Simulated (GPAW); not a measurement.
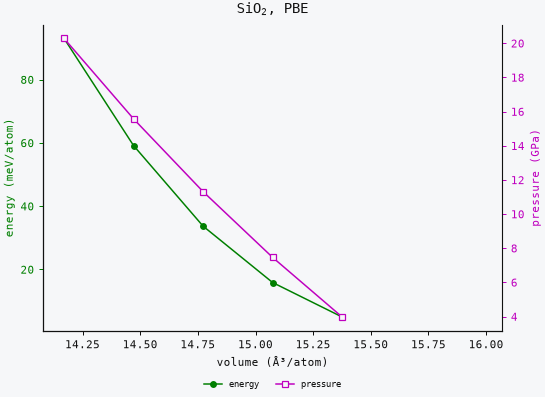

The picture above shows the energy and pressure against volume for SiO₂, space group Ama2 (No. 40).

The given structure:
```
CELL_PARAMETERS angstrom
8.27706 0.00000 0.00000
0.00000 4.40434 2.48102
0.00000 -4.40434 2.48102
ATOMIC_POSITIONS crystal
Si 0.06267 0.65976 0.33133
Si 0.56267 0.33133 0.65976
Si 0.43733 0.65976 0.33133
Si 0.93733 0.33133 0.65976
O 0.95668 0.96807 0.53467
O 0.50000 0.39658 0.39658
O 0.04332 0.53467 0.96807
O 0.75000 0.42639 0.73877
O 0.45668 0.53467 0.96807
O 0.25000 0.73877 0.42639
O 0.54332 0.96807 0.53467
O 0.00000 0.39658 0.39658
```

Method: PAW DFT in plane waves, on a grid or in atomic orbitals, no spin polarisation; energies at scaled volumes of the given cell, shape and fractions fixed, counted from the fit's minimum, third-order Birch-Murnaghan fit (GPAW 26.7.0). Level: PBE.

```tsv
setting	value
k mesh	4×6×6
occupations	Fermi–Dirac
smearing width	0.05 eV
potentials	GPAW PAW data sets (gpaw data 1.2.1)
wave cutoff	800 eV
program settings	basis pw
```

The points at volume 15.68 Å³/atom and 15.98 Å³/atom are left out of the plot. What values does the calculation give there?

| volume (Å³/atom) | energy (meV/atom) | pressure (GPa) |
| --- | --- | --- |
| 15.68 | 0.27 | 0.81 |
| 15.98 | 1.26 | −2.05 |

Caveats: shape and atomic fractions are frozen while scaling, which makes layered, chain and framework solids too stiff.

The PBE equation of state behind this (12 atoms in its input) took 18 min of wall time on 4 MPI ranks of Arm Neoverse V1. The host was shared with other jobs, which can slow a run.
